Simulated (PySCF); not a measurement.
# GeI⁺ at other levels of theory

Starting from one script, swap the method and compare what comes out for GeI⁺.

Computed with PySCF 2.14.0. Level: method and basis as typed in the scripts.

1 further run of the same task is left out (for a known fault of the program).

### 1 Where the work starts

GeI⁺: 2 atoms, charge 1, spin multiplicity 1.

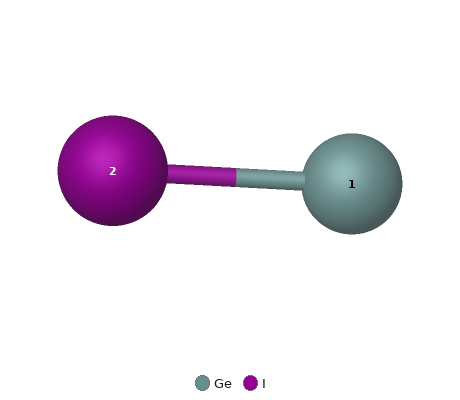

Start geometry, drawn with germanium teal, iodine purple; atoms are numbered from 1 in the order of the file.

### 2 Base script

The input, input.py:

```python
from pyscf import gto, dft

mol = gto.M(
    atom='Ge 0 0 0; I 0 0 2.57',
    basis='lanl2dz',
    ecp={'Ge': 'lanl2dz', 'I': 'lanl2dz'},
    charge=1,
    spin=0,
    verbose=4,
)
mf = dft.RKS(mol, xc='bhandhlyp')
mf.kernel()
mf.dip_moment()
print('orbital energies (hartree):', mf.mo_energy[..., max(0, mol.nelec[1]-3):mol.nelec[0]+3].round(4))
```

On the command line:

```bash
OMP_NUM_THREADS=1 python input.py
```

Standard output:

```text
PySCF version 2.14.0

[INPUT] verbose = 4
[INPUT] num. atoms = 2
[INPUT] num. electrons = 10
[INPUT] charge = 1
[INPUT] spin (= nelec alpha-beta = 2S) = 0
[INPUT] symmetry False subgroup None
[INPUT] Mole.unit = angstrom
[INPUT] Symbol           X                Y                Z      unit          X                Y                Z       unit  Magmom
[INPUT]  1 Ge     0.000000000000   0.000000000000   0.000000000000 AA    0.000000000000   0.000000000000   0.000000000000 Bohr   0.0
[INPUT]  2 I      0.000000000000   0.000000000000   2.570000000000 AA    0.000000000000   0.000000000000   4.856596140132 Bohr   0.0

nuclear repulsion = 5.76535482714397
number of shells = 8
number of NR pGTOs = 24
number of NR cGTOs = 16
basis = lanl2dz
ecp = {'Ge': 'lanl2dz', 'I': 'lanl2dz'}

******** <class 'pyscf.dft.rks.RKS'> ********
method = RKS
initial guess = minao
damping factor = 0
level_shift factor = 0
DIIS = <class 'pyscf.scf.diis.CDIIS'>
diis_start_cycle = 1
diis_space = 8
diis_damp = 0
SCF conv_tol = 1e-09
SCF conv_tol_grad = None
SCF max_cycles = 50
direct_scf = True
direct_scf_tol = 1e-13
XC library pyscf.dft.libxc version 7.0.0
    S. Lehtola, C. Steigemann, M. J.T. Oliveira, and M. A.L. Marques.,  SoftwareX 7, 1–5 (2018)
XC functionals = bhandhlyp
    A. D. Becke.,  J. Chem. Phys. 98, 1372 (1993)
    Defined through Gaussian implementation.
radial grids:
    Treutler-Ahlrichs [JCP 102, 346 (1995); DOI:10.1063/1.469408] (M4) radial grids

becke partition: Becke, JCP 88, 2547 (1988); DOI:10.1063/1.454033
pruning grids: <function nwchem_prune>
grids dens level: 3
symmetrized grids: False
atomic radii adjust function: <function treutler_atomic_radii_adjust>
small_rho_cutoff = 0
Set gradient conv threshold to 3.16228e-05
Initial guess from minao.
tot grids = 42600
init E= 0.185774436472201
  HOMO = -0.0951205019410488  LUMO = 0.0394525927103408  gap/eV = 3.66192
cycle= 1 E= -14.6747294483057  delta_E= -14.9  |g|= 0.407  |ddm|= 4.38
  HOMO = -0.563239351692887  LUMO = -0.408448702038833  gap/eV = 4.21207
cycle= 2 E= -14.7255202246906  delta_E= -0.0508  |g|= 0.317  |ddm|=  1.2
  HOMO = -0.590323154800155  LUMO = -0.331948191410985  gap/eV = 7.03074
cycle= 3 E= -14.76203462017  delta_E= -0.0365  |g|= 0.169  |ddm|= 0.609
  HOMO = -0.542997462393628  LUMO = -0.333533961916295  gap/eV = 5.69979
cycle= 4 E= -14.7803460988229  delta_E= -0.0183  |g|= 0.0131  |ddm|= 0.265
  HOMO = -0.547296020573522  LUMO = -0.330583066494448  gap/eV = 5.89706
cycle= 5 E= -14.7804726164585  delta_E= -0.000127  |g|= 0.00227  |ddm|= 0.0228
  HOMO = -0.546985227198035  LUMO = -0.330753150446042  gap/eV = 5.88397
cycle= 6 E= -14.7804775293424  delta_E= -4.91e-06  |g|= 0.000555  |ddm|= 0.00551
  HOMO = -0.546898682581774  LUMO = -0.330795247009619  gap/eV = 5.88047
cycle= 7 E= -14.7804778542183  delta_E= -3.25e-07  |g|= 2.33e-05  |ddm|= 0.00189
  HOMO = -0.546903137127089  LUMO = -0.330790903543747  gap/eV = 5.88071
cycle= 8 E= -14.7804778546854  delta_E= -4.67e-10  |g|= 5.62e-07  |ddm|= 6.49e-05
  HOMO = -0.546903246071705  LUMO = -0.330790798298339  gap/eV = 5.88072
Extra cycle  E= -14.7804778546853  delta_E= 1.07e-14  |g|= 5.83e-07  |ddm|= 1.65e-06
converged SCF energy = -14.7804778546853

WARN: System has nonzero charge 1; the dipole moment is origin-dependent.
Location of origin: [0. 0. 0.]

Dipole moment(X, Y, Z, Debye):  0.00000,  0.00000,  2.18874
orbital energies (hartree): [-0.5672 -0.5469 -0.5469 -0.3308 -0.3308 -0.2353]
```

Wall time 0.68 s (1 thread of Intel Xeon 6975P-C, shared host); peak memory 0.14 GiB.

In short: E(SCF) = -14.780478 Eh, 8 cycles.

The bond length is a typed value, not an optimised one. The dipole of an ion depends on the origin.

### 3 Olyp

Run 1 changes functional: bhandhlyp → olyp.

Edit input.py of step 2 so:

```diff
@@ -10,3 +10,3 @@
 )
-mf = dft.RKS(mol, xc='bhandhlyp')
+mf = dft.RKS(mol, xc='olyp')
 mf.kernel()
```

On the command line:

```bash
OMP_NUM_THREADS=1 python input.py
```

Standard output:

```text
[... 36 set-up lines left out, the same as in an earlier log ...]
XC functionals = olyp
    N. C. Handy and A. J. Cohen.,  Mol. Phys. 99, 403 (2001)
    C. Lee, W. Yang, and R. G. Parr.,  Phys. Rev. B 37, 785 (1988)
    B. Miehlich, A. Savin, H. Stoll, and H. Preuss.,  Chem. Phys. Lett. 157, 200 (1989)
[... 12 set-up lines left out, the same as in an earlier log ...]
init E= -0.194311282100266
  HOMO = -0.0673497225440351  LUMO = 0.0118285505314871  gap/eV = 2.15455
cycle= 1 E= -14.6159030598247  delta_E= -14.4  |g|= 0.668  |ddm|= 4.56
  HOMO = -0.62003172031705  LUMO = -0.458519662362556  gap/eV = 4.39497
cycle= 2 E= -14.729962451601  delta_E= -0.114  |g|= 0.47  |ddm|= 2.15
  HOMO = -0.490857575002349  LUMO = -0.404949976613026  gap/eV = 2.33766
cycle= 3 E= -13.2754443461947  delta_E= 1.45  |g|= 1.73  |ddm|= 2.16
  HOMO = -0.482552344540362  LUMO = -0.392892595661511  gap/eV = 2.43977
cycle= 4 E= -14.85235612936  delta_E= -1.58  |g|= 0.193  |ddm|= 1.48
  HOMO = -0.476683552775196  LUMO = -0.381273967522556  gap/eV = 2.59623
cycle= 5 E= -14.8694950025338  delta_E= -0.0171  |g|= 0.0713  |ddm|= 0.148
  HOMO = -0.480301506703871  LUMO = -0.379082218094288  gap/eV = 2.75432
cycle= 6 E= -14.8723664203422  delta_E= -0.00287  |g|= 0.0039  |ddm|= 0.0826
  HOMO = -0.480754825248691  LUMO = -0.379390919213473  gap/eV = 2.75825
cycle= 7 E= -14.8723750749171  delta_E= -8.65e-06  |g|= 0.00124  |ddm|= 0.00787
  HOMO = -0.480791507307029  LUMO = -0.379331946194643  gap/eV = 2.76086
cycle= 8 E= -14.8723759988127  delta_E= -9.24e-07  |g|= 0.000135  |ddm|= 0.00186
  HOMO = -0.480794821474435  LUMO = -0.379347369263833  gap/eV = 2.76053
cycle= 9 E= -14.8723760096027  delta_E= -1.08e-08  |g|= 2.94e-05  |ddm|= 0.000215
  HOMO = -0.48079612265593  LUMO = -0.379346123789412  gap/eV = 2.76060
cycle= 10 E= -14.8723760101248  delta_E= -5.22e-10  |g|= 7.34e-08  |ddm|= 3.75e-05
  HOMO = -0.480796084661152  LUMO = -0.379346109244642  gap/eV = 2.76059
Extra cycle  E= -14.8723760101248  delta_E= 1.07e-14  |g|= 1.77e-07  |ddm|= 3.39e-07
converged SCF energy = -14.8723760101248

WARN: System has nonzero charge 1; the dipole moment is origin-dependent.
Location of origin: [0. 0. 0.]

Dipole moment(X, Y, Z, Debye): -0.00000,  0.00000,  3.26266
orbital energies (hartree): [-0.5037 -0.4808 -0.4808 -0.3793 -0.3793 -0.287 ]
```

Wall time 0.69 s (1 thread of Intel Xeon 6975P-C, shared host).

Result: E(SCF) = -14.872376 Eh, 10 cycles.

### 4 M06l

Run 2 changes functional: bhandhlyp → m06l.

Edit input.py of step 2 so:

```diff
@@ -10,3 +10,3 @@
 )
-mf = dft.RKS(mol, xc='bhandhlyp')
+mf = dft.RKS(mol, xc='m06l')
 mf.kernel()
```

On the command line:

```bash
OMP_NUM_THREADS=1 python input.py
```

Standard output:

```text
[... 36 set-up lines left out, the same as in an earlier log ...]
XC functionals = m06l
    Y. Zhao and D. G. Truhlar.,  J. Chem. Phys. 125, 194101 (2006)
    Y. Zhao and D. G. Truhlar.,  J. Chem. Phys. 125, 194101 (2006)
    Y. Zhao and D. G. Truhlar.,  Theor. Chem. Acc. 120, 215 (2008)
[... 12 set-up lines left out, the same as in an earlier log ...]
init E= -0.196185447318673
  HOMO = -0.0548054238445693  LUMO = 0.0378042282855152  gap/eV = 2.52004
cycle= 1 E= -14.7220584387223  delta_E= -14.5  |g|= 0.449  |ddm|= 4.43
  HOMO = -0.562284919019557  LUMO = -0.467458641560701  gap/eV = 2.58035
cycle= 2 E= -14.8110951343106  delta_E= -0.089  |g|= 0.225  |ddm|= 1.44
  HOMO = -0.526358364544167  LUMO = -0.364047930339573  gap/eV = 4.41669
cycle= 3 E= -14.7728258548649  delta_E= 0.0383  |g|= 0.307  |ddm|= 0.746
  HOMO = -0.490442318346949  LUMO = -0.388770046723787  gap/eV = 2.76664
cycle= 4 E= -14.8396042197593  delta_E= -0.0668  |g|= 0.0946  |ddm|= 0.599
  HOMO = -0.491956008559601  LUMO = -0.383808230704885  gap/eV = 2.94285
cycle= 5 E= -14.8441346482988  delta_E= -0.00453  |g|= 0.0368  |ddm|= 0.0839
  HOMO = -0.492180815626461  LUMO = -0.381494370723464  gap/eV = 3.01193
cycle= 6 E= -14.8448953745841  delta_E= -0.000761  |g|= 0.0104  |ddm|= 0.0357
  HOMO = -0.492519207218899  LUMO = -0.38153801570196  gap/eV = 3.01995
cycle= 7 E= -14.8449453679261  delta_E= -5e-05  |g|= 0.00433  |ddm|= 0.00812
  HOMO = -0.492676912883725  LUMO = -0.381201007884986  gap/eV = 3.03341
cycle= 8 E= -14.8449570541775  delta_E= -1.17e-05  |g|= 0.000107  |ddm|= 0.00571
  HOMO = -0.492677016070734  LUMO = -0.38120839997493  gap/eV = 3.03322
cycle= 9 E= -14.8449570605295  delta_E= -6.35e-09  |g|= 2.96e-05  |ddm|= 0.000108
  HOMO = -0.492676115522187  LUMO = -0.381211295874252  gap/eV = 3.03311
cycle= 10 E= -14.8449570610981  delta_E= -5.69e-10  |g|= 2.11e-06  |ddm|= 4.35e-05
  HOMO = -0.492676652307951  LUMO = -0.38121072138323  gap/eV = 3.03314
Extra cycle  E= -14.8449570610562  delta_E= 4.19e-11  |g|= 8.54e-06  |ddm|= 1.36e-05
converged SCF energy = -14.8449570610562

WARN: System has nonzero charge 1; the dipole moment is origin-dependent.
Location of origin: [0. 0. 0.]

Dipole moment(X, Y, Z, Debye):  0.00000,  0.00000,  2.99386
orbital energies (hartree): [-0.5116 -0.4927 -0.4927 -0.3812 -0.3812 -0.276 ]
```

It took 0.86 s on 1 thread of Intel Xeon 6975P-C, shared host.

Result: E(SCF) = -14.844957 Eh, 10 cycles.

### 5 B3lyp5

Run 3 changes functional: bhandhlyp → b3lyp5.

Edit input.py of step 2 so:

```diff
@@ -10,3 +10,3 @@
 )
-mf = dft.RKS(mol, xc='bhandhlyp')
+mf = dft.RKS(mol, xc='b3lyp5')
 mf.kernel()
```

On the command line:

```bash
OMP_NUM_THREADS=1 python input.py
```

Standard output:

```text
[... 36 set-up lines left out, the same as in an earlier log ...]
XC functionals = b3lyp5
    P. A. M. Dirac.,  Math. Proc. Cambridge Philos. Soc. 26, 376 (1930)
    F. Bloch.,  Z. Phys. 57, 545 (1929)
    A. D. Becke.,  Phys. Rev. A 38, 3098 (1988)
[... 2 set-up lines left out, the same as in an earlier log ...]
    S. H. Vosko, L. Wilk, and M. Nusair.,  Can. J. Phys. 58, 1200 (1980)
[... 12 set-up lines left out, the same as in an earlier log ...]
init E= -0.0215192654888945
  HOMO = -0.0743830409850778  LUMO = 0.0268054228572351  gap/eV = 2.75348
cycle= 1 E= -14.6835806563032  delta_E= -14.7  |g|= 0.491  |ddm|= 4.47
  HOMO = -0.580248921323219  LUMO = -0.440683550745987  gap/eV = 3.79777
cycle= 2 E= -14.8241437708782  delta_E= -0.141  |g|= 0.105  |ddm|= 1.48
  HOMO = -0.512973500364465  LUMO = -0.358559272798872  gap/eV = 4.20183
cycle= 3 E= -14.8293360527745  delta_E= -0.00519  |g|= 0.057  |ddm|= 0.279
  HOMO = -0.505815556290809  LUMO = -0.363659380132886  gap/eV = 3.86827
cycle= 4 E= -14.8307484816114  delta_E= -0.00141  |g|= 0.0319  |ddm|= 0.117
  HOMO = -0.508177303946874  LUMO = -0.361335877254801  gap/eV = 3.99576
cycle= 5 E= -14.8313588544619  delta_E= -0.00061  |g|= 0.000594  |ddm|= 0.0411
  HOMO = -0.508152749614842  LUMO = -0.361256528527176  gap/eV = 3.99725
cycle= 6 E= -14.8313590951186  delta_E= -2.41e-07  |g|= 6.21e-05  |ddm|= 0.000978
  HOMO = -0.508160581409153  LUMO = -0.361252438368011  gap/eV = 3.99757
cycle= 7 E= -14.8313590978383  delta_E= -2.72e-09  |g|= 1.4e-05  |ddm|= 0.00013
  HOMO = -0.508159497563542  LUMO = -0.361253195651526  gap/eV = 3.99752
cycle= 8 E= -14.8313590979563  delta_E= -1.18e-10  |g|= 1.92e-06  |ddm|= 1.93e-05
  HOMO = -0.508158928811529  LUMO = -0.361253605799218  gap/eV = 3.99750
Extra cycle  E= -14.8313590979428  delta_E= 1.34e-11  |g|= 5.07e-06  |ddm|= 8.94e-06
converged SCF energy = -14.8313590979428

WARN: System has nonzero charge 1; the dipole moment is origin-dependent.
Location of origin: [0. 0. 0.]

Dipole moment(X, Y, Z, Debye):  0.00000,  0.00000,  2.79643
orbital energies (hartree): [-0.53   -0.5082 -0.5082 -0.3613 -0.3613 -0.2679]
```

It took 0.73 s on 1 thread of Intel Xeon 6975P-C, shared host.

Outcome: E(SCF) = -14.831359 Eh, 8 cycles.

### 6 Pbe

Run 4 changes functional: bhandhlyp → pbe.

Edit input.py of step 2 so:

```diff
@@ -10,3 +10,3 @@
 )
-mf = dft.RKS(mol, xc='bhandhlyp')
+mf = dft.RKS(mol, xc='pbe')
 mf.kernel()
```

On the command line:

```bash
OMP_NUM_THREADS=1 python input.py
```

Standard output:

```text
[... 36 set-up lines left out, the same as in an earlier log ...]
XC functionals = pbe
    J. P. Perdew, K. Burke, and M. Ernzerhof.,  Phys. Rev. Lett. 77, 3865 (1996)
    J. P. Perdew, K. Burke, and M. Ernzerhof.,  Phys. Rev. Lett. 78, 1396 (1997)
    J. P. Perdew, K. Burke, and M. Ernzerhof.,  Phys. Rev. Lett. 77, 3865 (1996)
    J. P. Perdew, K. Burke, and M. Ernzerhof.,  Phys. Rev. Lett. 78, 1396 (1997)
[... 12 set-up lines left out, the same as in an earlier log ...]
init E= -0.168022087721113
  HOMO = -0.0607234645228731  LUMO = 0.0243015763963448  gap/eV = 2.31365
cycle= 1 E= -14.6970211705922  delta_E= -14.5  |g|= 0.566  |ddm|= 4.49
  HOMO = -0.604769936075395  LUMO = -0.451853450221212  gap/eV = 4.16107
cycle= 2 E= -14.7678470267569  delta_E= -0.0708  |g|= 0.426  |ddm|= 1.88
  HOMO = -0.491027354749927  LUMO = -0.411374557186134  gap/eV = 2.16746
cycle= 3 E= -13.7084813460075  delta_E= 1.06  |g|= 1.56  |ddm|=  1.9
  HOMO = -0.48658582731037  LUMO = -0.396216631334129  gap/eV = 2.45907
cycle= 4 E= -14.859509472425  delta_E= -1.15  |g|= 0.201  |ddm|= 1.23
  HOMO = -0.484197096152164  LUMO = -0.384602639370179  gap/eV = 2.71010
cycle= 5 E= -14.880524354099  delta_E= -0.021  |g|= 0.0328  |ddm|= 0.198
  HOMO = -0.486553027293983  LUMO = -0.383782854852698  gap/eV = 2.79652
cycle= 6 E= -14.8811408624087  delta_E= -0.000617  |g|= 0.00114  |ddm|= 0.0401
  HOMO = -0.486683885450197  LUMO = -0.383919526966529  gap/eV = 2.79636
cycle= 7 E= -14.8811415569808  delta_E= -6.95e-07  |g|= 0.000501  |ddm|= 0.0025
  HOMO = -0.486704371186573  LUMO = -0.383897444419895  gap/eV = 2.79752
cycle= 8 E= -14.8811417079387  delta_E= -1.51e-07  |g|= 4.28e-05  |ddm|= 0.000713
  HOMO = -0.486705364380133  LUMO = -0.383901943685592  gap/eV = 2.79742
cycle= 9 E= -14.8811417090878  delta_E= -1.15e-09  |g|= 5.4e-06  |ddm|= 6.57e-05
  HOMO = -0.486705627796574  LUMO = -0.38390169692466  gap/eV = 2.79744
cycle= 10 E= -14.8811417091053  delta_E= -1.75e-11  |g|= 4.8e-07  |ddm|= 7.43e-06
  HOMO = -0.486705488090781  LUMO = -0.383901782862796  gap/eV = 2.79743
Extra cycle  E= -14.8811417091027  delta_E= 2.58e-12  |g|= 2.14e-06  |ddm|= 3.29e-06
converged SCF energy = -14.8811417091027

WARN: System has nonzero charge 1; the dipole moment is origin-dependent.
Location of origin: [0. 0. 0.]

Dipole moment(X, Y, Z, Debye):  0.00000,  0.00000,  3.22756
orbital energies (hartree): [-0.508  -0.4867 -0.4867 -0.3839 -0.3839 -0.2911]
```

Wall time 0.76 s (1 thread of Intel Xeon 6975P-C, shared host).

Outcome: E(SCF) = -14.881142 Eh, 10 cycles.

### 7 Blyp

Run 5 changes functional: bhandhlyp → blyp.

Edit input.py of step 2 so:

```diff
@@ -10,3 +10,3 @@
 )
-mf = dft.RKS(mol, xc='bhandhlyp')
+mf = dft.RKS(mol, xc='blyp')
 mf.kernel()
```

On the command line:

```bash
OMP_NUM_THREADS=1 python input.py
```

Standard output:

```text
[... 36 set-up lines left out, the same as in an earlier log ...]
XC functionals = blyp
[... 15 set-up lines left out, the same as in an earlier log ...]
init E= -0.113982627974497
  HOMO = -0.0594610906476087  LUMO = 0.0198377003188644  gap/eV = 2.15783
cycle= 1 E= -14.5919074484374  delta_E= -14.5  |g|= 0.649  |ddm|= 4.55
  HOMO = -0.612614863692544  LUMO = -0.447125871187141  gap/eV = 4.50318
cycle= 2 E= -14.6624990086192  delta_E= -0.0706  |g|= 0.502  |ddm|= 2.13
  HOMO = -0.487515816989696  LUMO = -0.402886790833187  gap/eV = 2.30287
cycle= 3 E= -13.3119416388936  delta_E= 1.35  |g|=  1.7  |ddm|= 2.16
  HOMO = -0.479217664645494  LUMO = -0.390997492078873  gap/eV = 2.40059
cycle= 4 E= -14.7970699840456  delta_E= -1.49  |g|= 0.229  |ddm|= 1.39
  HOMO = -0.473709500124383  LUMO = -0.378715644429428  gap/eV = 2.58491
cycle= 5 E= -14.8214821469368  delta_E= -0.0244  |g|= 0.0799  |ddm|= 0.176
  HOMO = -0.478122762119363  LUMO = -0.376552311460151  gap/eV = 2.76387
cycle= 6 E= -14.8250659697207  delta_E= -0.00358  |g|= 0.00259  |ddm|= 0.0936
  HOMO = -0.478428777249212  LUMO = -0.376810955692334  gap/eV = 2.76516
cycle= 7 E= -14.8250699939802  delta_E= -4.02e-06  |g|= 0.000729  |ddm|= 0.00576
  HOMO = -0.478449384664952  LUMO = -0.376777095084118  gap/eV = 2.76664
cycle= 8 E= -14.8250703177008  delta_E= -3.24e-07  |g|= 8.43e-05  |ddm|= 0.00116
  HOMO = -0.478452139591228  LUMO = -0.376787282557428  gap/eV = 2.76644
cycle= 9 E= -14.8250703219716  delta_E= -4.27e-09  |g|= 2.14e-05  |ddm|= 0.000141
  HOMO = -0.478453214828798  LUMO = -0.376786526580475  gap/eV = 2.76649
cycle= 10 E= -14.8250703222467  delta_E= -2.75e-10  |g|= 2.24e-07  |ddm|= 2.68e-05
  HOMO = -0.478453247704227  LUMO = -0.376786458812376  gap/eV = 2.76649
Extra cycle  E= -14.8250703222462  delta_E= 5.54e-13  |g|= 9.93e-07  |ddm|= 1.53e-06
converged SCF energy = -14.8250703222462

WARN: System has nonzero charge 1; the dipole moment is origin-dependent.
Location of origin: [0. 0. 0.]

Dipole moment(X, Y, Z, Debye):  0.00000,  0.00000,  3.22964
orbital energies (hartree): [-0.5008 -0.4785 -0.4785 -0.3768 -0.3768 -0.2855]
```

Wall time 0.63 s (1 thread of Intel Xeon 6975P-C, shared host).

Outcome: E(SCF) = -14.825070 Eh, 10 cycles.

### 8 R2scan

Run 6 changes functional: bhandhlyp → r2scan.

Edit input.py of step 2 so:

```diff
@@ -10,3 +10,3 @@
 )
-mf = dft.RKS(mol, xc='bhandhlyp')
+mf = dft.RKS(mol, xc='r2scan')
 mf.kernel()
```

On the command line:

```bash
OMP_NUM_THREADS=1 python input.py
```

Standard output:

```text
[... 36 set-up lines left out, the same as in an earlier log ...]
XC functionals = r2scan
    J. W. Furness, A. D. Kaplan, J. Ning, J. P. Perdew, and J. Sun.,  J. Phys. Chem. Lett. 11, 8208-8215 (2020)
    J. W. Furness, A. D. Kaplan, J. Ning, J. P. Perdew, and J. Sun.,  J. Phys. Chem. Lett. 11, 9248-9248 (2020)
    J. W. Furness, A. D. Kaplan, J. Ning, J. P. Perdew, and J. Sun.,  J. Phys. Chem. Lett. 11, 8208-8215 (2020)
    J. W. Furness, A. D. Kaplan, J. Ning, J. P. Perdew, and J. Sun.,  J. Phys. Chem. Lett. 11, 9248-9248 (2020)
[... 12 set-up lines left out, the same as in an earlier log ...]
init E= -0.0827454255684401
  HOMO = -0.0568927087675068  LUMO = 0.0408374293836431  gap/eV = 2.65937
cycle= 1 E= -14.7896727139769  delta_E= -14.7  |g|= 0.361  |ddm|= 4.33
  HOMO = -0.558592912553791  LUMO = -0.436497480288745  gap/eV = 3.32239
cycle= 2 E= -14.8644388835947  delta_E= -0.0748  |g|= 0.118  |ddm|= 1.16
  HOMO = -0.487570340400494  LUMO = -0.392255138507551  gap/eV = 2.59366
cycle= 3 E= -14.8404669272297  delta_E= 0.024  |g|= 0.244  |ddm|= 0.428
  HOMO = -0.496214161375937  LUMO = -0.382531732197941  gap/eV = 3.09346
cycle= 4 E= -14.8721881743096  delta_E= -0.0317  |g|= 0.0152  |ddm|= 0.297
  HOMO = -0.495144469123281  LUMO = -0.3823747682523  gap/eV = 3.06862
cycle= 5 E= -14.8723316695411  delta_E= -0.000143  |g|= 0.00192  |ddm|= 0.026
  HOMO = -0.495137081844725  LUMO = -0.382211757074861  gap/eV = 3.07285
cycle= 6 E= -14.8723342642344  delta_E= -2.59e-06  |g|= 9.08e-05  |ddm|= 0.0035
  HOMO = -0.495130511862834  LUMO = -0.382215730827683  gap/eV = 3.07257
cycle= 7 E= -14.8723342696598  delta_E= -5.43e-09  |g|= 9.32e-06  |ddm|= 0.000161
  HOMO = -0.495130167530036  LUMO = -0.382216255099759  gap/eV = 3.07254
cycle= 8 E= -14.8723342697122  delta_E= -5.24e-11  |g|= 1.38e-06  |ddm|= 1.57e-05
  HOMO = -0.495130535372024  LUMO = -0.382215990021255  gap/eV = 3.07256
Extra cycle  E= -14.8723342696968  delta_E= 1.55e-11  |g|= 5.23e-06  |ddm|= 8.54e-06
converged SCF energy = -14.8723342696968

WARN: System has nonzero charge 1; the dipole moment is origin-dependent.
Location of origin: [0. 0. 0.]

Dipole moment(X, Y, Z, Debye):  0.00000, -0.00000,  2.92403
orbital energies (hartree): [-0.5161 -0.4951 -0.4951 -0.3822 -0.3822 -0.2815]
```

Wall time 0.78 s (1 thread of Intel Xeon 6975P-C, shared host).

Outcome: E(SCF) = -14.872334 Eh, 8 cycles.

### 9 Comparison

| run | E(SCF) (hartree) | from base (eV) | cycles | gap (eV) |
| --- | --- | --- | --- | --- |
| base | -14.780478 | 0 | 8 | 5.88 |
| olyp | -14.872376 | not comparable | 10 | 2.76 |
| m06l | -14.844957 | not comparable | 10 | 3.03 |
| b3lyp5 | -14.831359 | not comparable | 8 | 4.00 |
| pbe | -14.881142 | not comparable | 10 | 2.80 |
| blyp | -14.825070 | not comparable | 10 | 2.77 |
| r2scan | -14.872334 | not comparable | 8 | 3.07 |

Wall time on 1 thread of Intel Xeon 6975P-C, shared host, start-up included: base 0.68 s; olyp 0.69 s; m06l 0.86 s; b3lyp5 0.73 s; pbe 0.76 s; blyp 0.63 s; r2scan 0.78 s.

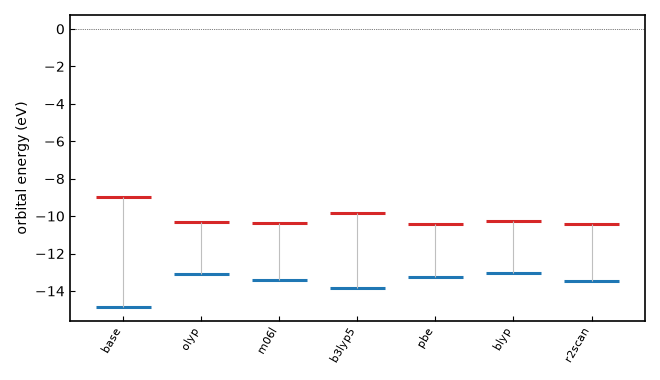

Frontier levels by run: filled blue, empty red.

**Reading.** The gap between the frontier levels is 2.8 eV with olyp (0 % exact exchange) and 5.9 eV with bhandhlyp (50 %): exact exchange opens it. Total energies of different functionals can't be compared with each other; differences within one functional can.
